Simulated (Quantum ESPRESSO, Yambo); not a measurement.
## A GW run on HfS2 (P-3m1) in Yambo, with inputs changed

What do changed inputs do to GW on HfS2 (P-3m1)?

Main program and level: Yambo 5.3.0; PBE and many-body steps on it, plane waves.

## Step 1: Set-up

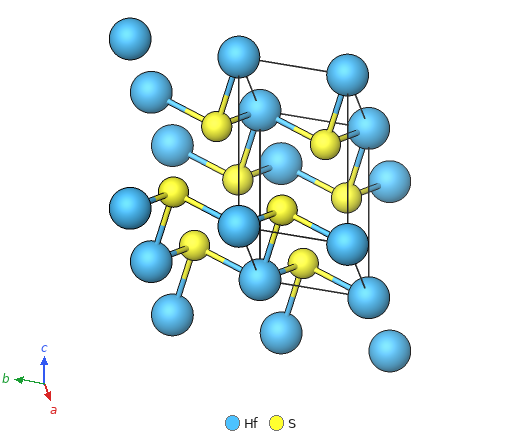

The starting structure, seen from a free direction (hafnium blue, sulfur yellow). 2×2×1 cells are drawn. Bonds to atoms that aren't drawn are left out. Some periodic images of atoms are drawn too.

Structure file:

```xyz
3
Lattice="3.6397 0.0000 0.0000 -1.8198 3.1520 0.0000 0.0000 0.0000 6.0556" Properties=species:S:1:pos:R:3 pbc="T T T"
Hf    0.0000    0.0000    0.0000
S     1.8198    1.0507    4.6262
S     0.0000    2.1014    1.4294
```

The cell and positions are those that the Materials Project relaxed with its own functionals (PBE, PBE+U or r2SCAN), kept fixed. Spin-orbit coupling is left out unless a step names it.

## Step 2: Base

This step: Yambo 5.3.0; G0W0 on PBE, plane waves, norm-conserving pseudopotentials.

Now the one-shot GW correction: screening in the RPA, then the self-energy of the levels asked for.

Contents of gw2.in:

```
HF_and_locXC
gw0
dyson
ppa
em1d
rim_cut
RandQpts= 1000000
RandGvec= 1 RL
EXXRLvcs= 50 Ry
VXCRLvcs= 200 Ry
Chimod= "HARTREE"
% BndsRnXp
 1 | 130 |
%
NGsBlkXp= 10 Ry
% LongDrXp
 1 | 1 | 1 |
%
% GbndRnge
 1 | 130 |
%
DysSolver= "n"
ExtendOut
PPAPntXp= 27.21138 eV
% QPkrange
 1 | 1 | 11 | 14 |
 12 | 12 | 11 | 14 |
 4 | 4 | 11 | 14 |
%
```

The run is started by

```
> OMP_NUM_THREADS=1 mpirun -n 4 yambo -F gw2.in -J gw2 -C gw2 > gw2.log
```

The program printed:

```text
 Yambo, version 5.3.0

 [02] CORE Variables Setup
 =========================

  [... cell, symmetries and grids as in the set-up ...]

  [02.05] Energies & Occupations
  ==============================

  [X] === General ===
  [X] Electronic Temperature                        :  0.000000  0.000000 [eV K]
  [X] Bosonic    Temperature                        :  0.000000  0.000000 [eV K]
  [X] Finite Temperature mode                       : no
  [X] El. density                                   :  0.34546E+24 [cm-3]
  [X] Fermi Level                                   :  6.681396 [eV]

  [X] === Gaps and Widths ===
  [X] Conduction Band Min                           :  1.239024 [eV]
  [X] Valence Band Max                              :  0.000000 [eV]
  [X] Filled Bands                                  :  12
  [X] Empty Bands                                   :   13  301
  [X] Direct Gap                                    :  1.999209 [eV]
  [X] Direct Gap localized at k                     :   4
  [X] Indirect Gap                                  :  1.239024 [eV]
  [X] Indirect Gap between kpts                     :   1  12
  [X] Last valence band width                       :  1.771871 [eV]
  [X] 1st conduction band width                     :  1.603841 [eV]

 [03] Transferred momenta grid and indexing
 ==========================================

 IBZ Q-points                                      :  24
 BZ  Q-points                                      :  144

 K/Q-points units:
 rlu = crystal or reduced units; cc = cartesian coordinates; iku = interal k-units

 Q [ 1]         [rlu]:  0.000000  0.000000  0.000000
 Q [ 2]         [rlu]:  0.000000  0.000000  0.250000
 Q [ 3]         [rlu]:  0.000000  0.000000 -0.500000
 Q [ 4]         [rlu]: -0.23659E-17  0.16667       0.0000
 Q [ 5]         [rlu]: -0.23659E-17  0.16667      0.25000
 Q [ 6]         [rlu]: -0.23659E-17  0.16667     -0.50000
 Q [ 7]         [rlu]: -0.47318E-17  0.33333       0.0000
 Q [ 8]         [rlu]: -0.47318E-17  0.33333      0.25000
 Q [ 9]         [rlu]: -0.47318E-17  0.33333     -0.50000
 Q [10]         [rlu]:  0.70977E-17 -0.50000       0.0000
     [... 12 further rows ...]
 Q [23]         [rlu]: -0.47318E-17  0.33333     -0.25000
 Q [24]         [rlu]: -0.166667  0.500000 -0.250000

 [04] Coloumb potential Random Integration (RIM)
 ===============================================

  [04.01] RIM initialization
  ==========================

  * Diagonal components only detected *

  8 x (sBL volume)        :  0.029394 [a.u.]
  sBZ random points       :  1000000
  Points outside the sBZ  :   7980387
  RL volume               :  0.529097 [a.u.]
  Integrated volume       :  0.530397 [a.u.]

  [04.02] RIM integrals
  =====================

  Gamma point sphere radius             :  0.055981 [a.u.]
  Points outside the sphere             :   800098
  [Int_sBZ(q=0) 1/q^2]*(Vol_sBZ)^(-1/3) =:  7.691902
                                 should be <:  7.795600

  Summary of Coulomb integrals for non-metallic bands |Q|[au] RIM/Bare

  Q [1] 0.100000E-4 0.986698 * Q [2] 0.137267 0.984519
  Q [4] 0.175808 1.089087 * Q [22] 0.223048 1.047053
  Q [5] 0.223048 1.047826 * Q [3] 0.274534 1.004025
  Q [13] 0.304508 1.031884 * Q [6] 0.326002 1.012738
  Q [14] 0.334017 1.024492 * Q [7] 0.351615 1.024284
  Q [23] 0.377459 1.019596 * Q [8] 0.377459 1.019893
[...]
Q [18] 0.540118 1.009632 * Q [11] 0.544993 1.011497
  Q [12] 0.594596 1.008929 * Q [19] 0.609016 1.009669
  Q [20] 0.624293 1.009117 * Q [21] 0.668034 1.007523

 [WARNING] [Xp] User bands 1-130 break level degeneracy

 [05] Dipoles
 ============

  [05.01] Setup: observables and procedures
  =========================================

  [WARNING] [x,Vnl] slows the Dipoles computation. To neglect it rename the ns.kb_pp file

 [06] Dynamic Dielectric Matrix (PPA)
 ====================================

 [WR./gw2//ndb.pp]---------------------------------------------------------------
  Brillouin Zone Q/K grids (IBZ/BZ)                :   24  144   24  144
  RL vectors                                       :   3683 [WF]
  Coulomb cutoff potential                         : none
  Electronic Temperature                           :  0.000000 [K]
  Bosonic    Temperature                           :  0.000000 [K]
  PPA    diel. fun.  energies                      : Perdew, Burke & Ernzerhof(X)+Perdew, Burke & Ernzerhof(C)
  wavefunctions                                    : Perdew, Burke & Ernzerhof(X)+Perdew, Burke & Ernzerhof(C)
  Global Gauge                                     : length
  X matrix size                                    :  251
  X band range                                     :    1  130
  X e/h energy range                               : -1.000000 -1.000000 [eV]
  X Time ordering                                  : R
  X Hxc Kernel                                     : HARTREE
  X Drude frequency                                :  0.000000  0.000000
  X poles                                          :  100.0000 [o/o]
  RL vectors in the sum                            :   3683
  [r,Vnl] included                                 : yes
  Field direction                                  :  0.577350E-5  0.577350E-5  0.577350E-5
  BZ energy Double Grid                            : no
  BZ energy DbGd points                            : 0
  BZ Q point size factor                           : -1.000000
  X Optical Averaged directions                    : none

 [07] Local Exchange-Correlation + Non-Local Fock
 ================================================

 [VXC] Plane waves :  22371
 [EXS] Plane waves :  2815

 QP @ state[ 1 ] K range:  1  1
 QP @ state[ 1 ] b range:  11  14
 QP @ state[ 2 ] K range:   4   4
 QP @ state[ 2 ] b range:  11  14
 QP @ state[ 3 ] K range:  12  12
 QP @ state[ 3 ] b range:  11  14

 [xc] Functional : Perdew, Burke & Ernzerhof(X)+Perdew, Burke & Ernzerhof(C)
 [xc] LIBXC used to calculate xc functional
  PP Number of Atomic Species                      :  2
  NLCC RL compoments                               :  22371
  PP Number of Atomic Species                      :  2
  NLCC RL compoments                               :  22371

 [xc] E_xc :  -10.53339 [Ha]
      E_xc :  -21.06678 [Ry]

  Local XC kind (lXC) : Perdew, Burke & Ernzerhof(X)+Perdew, Burke & Ernzerhof(C)
  Non-Local XC kind (nlXC) : Hartree-Fock

  Corrections @ K [1] :  [eV]
 <11|nlXC|11> = -16.03781  0.29651E-18 <11|lXC|11> = -13.66136 -0.37763E-15
 <12|nlXC|12> = -16.03778  0.61287E-17 <12|lXC|12> = -13.66136  0.20035E-21
 <13|nlXC|13> = -7.977599  0.20384E-19 <13|lXC|13> = -13.36044 -0.37763E-15
 <14|nlXC|14> = -7.977878  0.14282E-17 <14|lXC|14> = -13.36044  0.69597E-21

  Corrections @ K [4] :  [eV]
 <11|nlXC|11> = -15.69731 -0.13020E-16 <11|lXC|11> = -13.37955  0.18882E-15
 <12|nlXC|12> = -15.95559  0.42192E-17 <12|lXC|12> = -13.40658  0.22117E-21
[...]
Corrections @ K [12] :  [eV]
[...]
<12|nlXC|12> = -16.03250  0.26928E-17 <12|lXC|12> = -13.10518  0.37763E-15
 <13|nlXC|13> = -7.825391 -0.19987E-18 <13|lXC|13> = -12.31000  0.18882E-15
 <14|nlXC|14> = -7.973593  0.29950E-18 <14|lXC|14> = -14.60574  0.94407E-16

 [08] Dyson equation: Newton solver
 ==================================

  [08.01] G0W0 (W PPA)
  ====================

  [  GW  ] Bands range     :    1  130
  [GW/PPA] G damping       :  0.100000 [eV]

  QP @ state[ 1 ] K range:  1  1
  QP @ state[ 1 ] b range:  11  14
  QP @ state[ 2 ] K range:   4   4
  QP @ state[ 2 ] b range:  11  14
  QP @ state[ 3 ] K range:  12  12
  QP @ state[ 3 ] b range:  11  14

   Sc/G bands                                       :    1  130
   Sc/G damping                                     :  0.100000 ev
   Sc bands terminator                              : no
   Sx RL components                                 :  2815

   QP @ state[ 1 ] K range                          :  1  1
   QP @ state[ 1 ] b range                          :  11  14
   QP @ state[ 2 ] K range                          :   4   4
   QP @ state[ 2 ] b range                          :  11  14
   QP @ state[ 3 ] K range                          :  12  12
   QP @ state[ 3 ] b range                          :  11  14
   GF energies kind                                 : Perdew, Burke & Ernzerhof(X)+Perdew, Burke & Ernzerhof(C)
   GF WF`s kind                                     : Perdew, Burke & Ernzerhof(X)+Perdew, Burke & Ernzerhof(C)
   Xs energies kind                                 : Perdew, Burke & Ernzerhof(X)+Perdew, Burke & Ernzerhof(C)
   Xs WF`s kind                                     : Perdew, Burke & Ernzerhof(X)+Perdew, Burke & Ernzerhof(C)

 [11] Game Over & Game summary
```

Wall time 6.7 min (4 MPI ranks of Arm Neoverse V2, shared host); peak memory 2 GiB.

Numbers from this step:

```
G0W0 gap on the points computed              : 2.389 eV
starting gap on the mesh                     : 1.239 eV
k of the valence top                         : 0, 0, 0
k of the conduction bottom                   : 0, -0.5, -0.5
least direct G0W0 gap on the computed points : 3.290 eV
Z at the valence top                         : 0.7814
Z at the conduction bottom                   : 0.8005
```

The gap on the mesh goes from 1.24 eV to 2.39 eV, a correction of +1.15 eV.

## Step 3: Damping of G

gw6.in, as its differences from gw2.in of step 2:

```diff
@@ -29 +29,2 @@
 %
+GDamping= 0.5 eV
```

The run is started by

```
> OMP_NUM_THREADS=1 mpirun -n 4 yambo -F gw6.in -J gw6,gw2_W -C gw6 > gw6.log
```

The program printed:

```text
 Yambo, version 5.3.0

 [02] CORE Variables Setup
 =========================

  [... cell, symmetries and grids as in the set-up ...]

  [02.05] Energies & Occupations
  ==============================

  [X] === General ===
  [X] Electronic Temperature                        :  0.000000  0.000000 [eV K]
  [X] Bosonic    Temperature                        :  0.000000  0.000000 [eV K]
  [X] Finite Temperature mode                       : no
  [X] El. density                                   :  0.34546E+24 [cm-3]
  [X] Fermi Level                                   :  6.681396 [eV]

  [X] === Gaps and Widths ===
  [X] Conduction Band Min                           :  1.239024 [eV]
  [X] Valence Band Max                              :  0.000000 [eV]
  [X] Filled Bands                                  :  12
  [X] Empty Bands                                   :   13  301
  [X] Direct Gap                                    :  1.999209 [eV]
  [X] Direct Gap localized at k                     :   4
  [X] Indirect Gap                                  :  1.239024 [eV]
  [X] Indirect Gap between kpts                     :   1  12
  [X] Last valence band width                       :  1.771871 [eV]
  [X] 1st conduction band width                     :  1.603841 [eV]

 [03] Transferred momenta grid and indexing
 ==========================================

 IBZ Q-points                                      :  24
 BZ  Q-points                                      :  144

 K/Q-points units:
 rlu = crystal or reduced units; cc = cartesian coordinates; iku = interal k-units

 Q [ 1]         [rlu]:  0.000000  0.000000  0.000000
 Q [ 2]         [rlu]:  0.000000  0.000000  0.250000
 Q [ 3]         [rlu]:  0.000000  0.000000 -0.500000
[...]
Q [ 8]         [rlu]: -0.47318E-17  0.33333      0.25000
 Q [ 9]         [rlu]: -0.47318E-17  0.33333     -0.50000
 Q [10]         [rlu]:  0.70977E-17 -0.50000       0.0000
     [... 12 further rows ...]
 Q [23]         [rlu]: -0.47318E-17  0.33333     -0.25000
 Q [24]         [rlu]: -0.166667  0.500000 -0.250000

 [04] Coloumb potential Random Integration (RIM)
 ===============================================

 Summary of Coulomb integrals for non-metallic bands |Q|[au] RIM/Bare

 Q [1] 0.100000E-4 0.986698 * Q [2] 0.137267 0.984519
 Q [4] 0.175808 1.089087 * Q [22] 0.223048 1.047053
 Q [5] 0.223048 1.047826 * Q [3] 0.274534 1.004025
[...]
Q [12] 0.594596 1.008929 * Q [19] 0.609016 1.009669
 Q [20] 0.624293 1.009117 * Q [21] 0.668034 1.007523

 [WARNING] [Xp] User bands 1-130 break level degeneracy

 [05] Dipoles
 ============

  [05.01] Setup: observables and procedures
  =========================================

 [06] Dynamic Dielectric Matrix (PPA)
 ====================================

   Sc/G bands                                       :    1  130
   Sc/G damping                                     :  0.500000 ev
   Sc bands terminator                              : no
   Sx RL components                                 :  2815

   QP @ state[ 1 ] K range                          :  1  1
   QP @ state[ 1 ] b range                          :  11  14
   QP @ state[ 2 ] K range                          :   4   4
   QP @ state[ 2 ] b range                          :  11  14
   QP @ state[ 3 ] K range                          :  12  12
   QP @ state[ 3 ] b range                          :  11  14
   GF energies kind                                 : Perdew, Burke & Ernzerhof(X)+Perdew, Burke & Ernzerhof(C)
   GF WF`s kind                                     : Perdew, Burke & Ernzerhof(X)+Perdew, Burke & Ernzerhof(C)
   Xs energies kind                                 : Perdew, Burke & Ernzerhof(X)+Perdew, Burke & Ernzerhof(C)
   Xs WF`s kind                                     : Perdew, Burke & Ernzerhof(X)+Perdew, Burke & Ernzerhof(C)

 [11] Game Over & Game summary
```

Wall time 1.8 min (4 MPI ranks); peak memory 1.9 GiB.

This step gave:

* G0W0 gap on the points computed: 2.391 eV
* starting gap on the mesh: 1.239 eV
* k of the valence top: 0, 0, 0
* k of the conduction bottom: 0, -0.5, -0.5
* least direct G0W0 gap on the computed points: 3.292 eV
* Z at the valence top: 0.7816
* Z at the conduction bottom: 0.8007

Against G0W0 in Yambo (6×6×4 mesh, 130 bands, screening to 136.1 eV, Godby-Needs plasmon pole), the gap moves by +0.002 eV.

(Continued in part 2 of 2.)

[Paths, hosts, dates, memory and timing lines, banners, echoed tables and standing remarks are left out of the program output.]

[Logs are printed without paths, hosts, clocks, repeated set-up lines and the standing remarks that a program may print on its own settings, such as how far it seeks lower states.]

[Runs of the session that timed out or met a known fault of the program may be left out.]

[Hosts, paths, dates, database ids (printed as entryN), source tags and the programs' standing remarks are cut or masked in the printed files.]

[This study's Quantum ESPRESSO runs used version 7.5.]
